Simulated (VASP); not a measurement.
# Density of states of In

In, tetragonal, space group I4/mmm (No. 139); a = 3.251 Å and c = 4.947 Å. Computed with r²SCAN and spin–orbit coupling in VASP (14 × 14 × 14 k-points). Zero is the Fermi level.

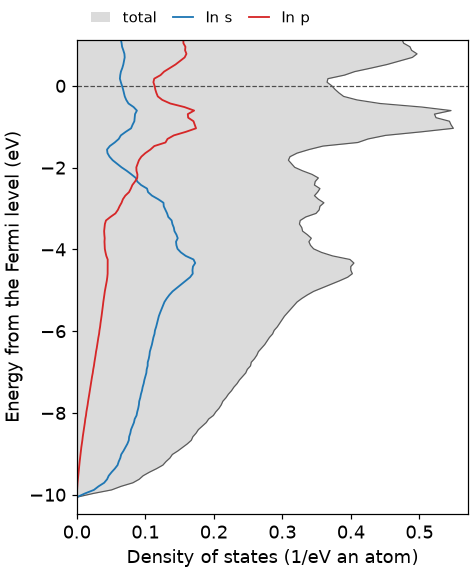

At the Fermi level there are 0.37 states per eV and atom. The filled states reach without a break from zero down to about −10.0 eV and hold 3 electrons an atom; taken together they are a mix of In s (35 %) and In p (20 %). Of the uppermost eV alone In s makes up only about 15 %. The run's other 10 electrons an atom lie deeper. Shares are parts of the total, and like the curves by orbital they count only what lies inside spheres round the atoms.

Cost of the run (VASP, SCF and DOS, r2SCAN, spin-orbit, In, 1 atom, k-mesh 14×14×14, cutoff 400 eV): 11 min of wall time on 2 MPI ranks of Intel Xeon Platinum 8559C (Emerald Rapids), shared host.
